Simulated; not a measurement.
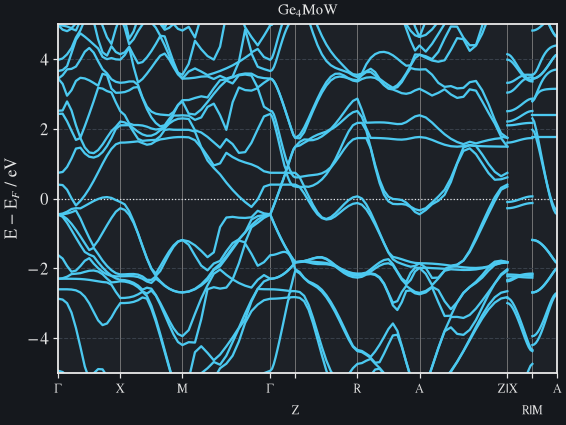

Band structure. Energies are counted from the Fermi level.

Question: What lattice type does the k path imply?

Answer: A primitive tetragonal lattice: the path Γ–X–M–Γ–Z–R–A–Z|X–R|M–A runs through the special points of its Brillouin zone.

Structure: Ge$_{4}$MoW, space group P4/mmm (No. 123), 6 atoms in the cell.

Level of theory: DFT LDA, scalar-relativistic, plane waves, PAW, no spin polarisation, 12×12×6 k mesh, Gaussian smearing of 0.1 eV.

Question: Is there a gap at the Fermi level?

Answer: A metal: 4 bands cross the Fermi level along this path.

The structure is an invented one, so it need not be a known or stable phase. The cell is at −10 GPa in this functional. Spin-orbit coupling is left out, which matters for W.

Timing: the LDA single point behind this (6 atoms in its input) took 2.5 min of wall time on one thread of Intel Xeon at 2.7 GHz, with a peak memory of 0.87 GiB. The host was shared with other jobs. The program was a development build.
